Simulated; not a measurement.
# Electron bands of Cs₄Sn₃Br₁₀

A slab with the composition Cs₄Sn₃Br₁₀, 17.8 Å thick; a = 5.839 Å in the plane. The bands below were calculated with the PBE functional and spin–orbit coupling (a plane-wave cutoff of 420 eV and 8 × 8 × 1 k-points). Zero is the top of the valence band.

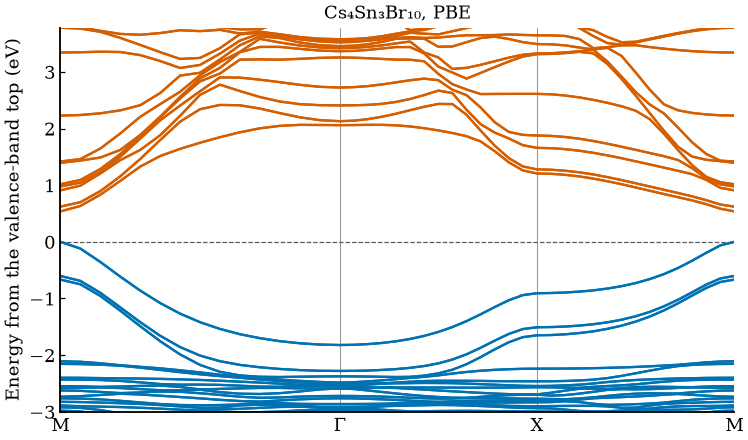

Both band edges lie at M on this path. The smallest gap on the path, 0.54 eV, is a vertical one to within 0.01 eV. Gaps from PBE tend to fall short of measured ones, often by a third or more.

| point | highest filled (eV) | lowest empty (eV) | difference (eV) |
| --- | --- | --- | --- |
| M | 0.00 | 0.54 | 0.54 |
| Γ | −1.82 | 2.06 | 3.88 |
| X | −0.91 | 1.21 | 2.11 |

Cost of the run (SCF and bands, PBE, spin-orbit, Cs4Sn3Br10, 17 atoms, k-mesh 8×8×1, cutoff 420 eV): 29 min of wall time on 4 threads of Intel Xeon at 2.70GHz, shared host.
